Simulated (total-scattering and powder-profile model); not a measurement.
# What X-rays and neutrons weigh differently in Cr₃Se₄

Cr₃Se₄ (space group C2/m, No. 12), a = 13.133 Å, b = 3.607 Å, c = 6.299 Å and β = 116.8°. Both functions were computed from this structure, cut at Q = 24 Å⁻¹.

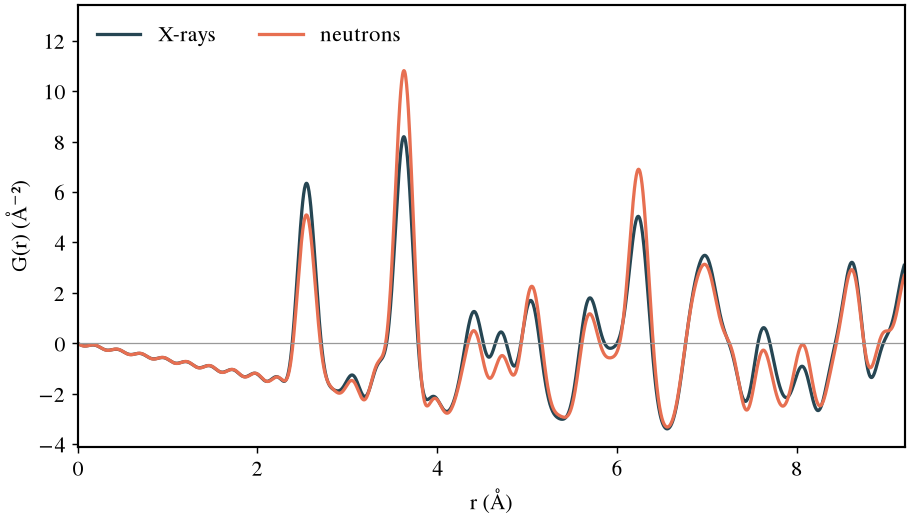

Every pair of atoms contributes at the same distance to both curves, but not with the same weight, since it counts by the product of what both atoms scatter. Se–Se pairs, nearest at 3.41 Å, have a weight of 1.31 with X-rays and 1.70 with neutrons (1 would be a pair of average scatterers). X-rays weigh atoms by their electrons (Se 34 and Cr 24), neutrons by nuclear scattering lengths (Se 8.0 fm and Cr 3.6 fm).
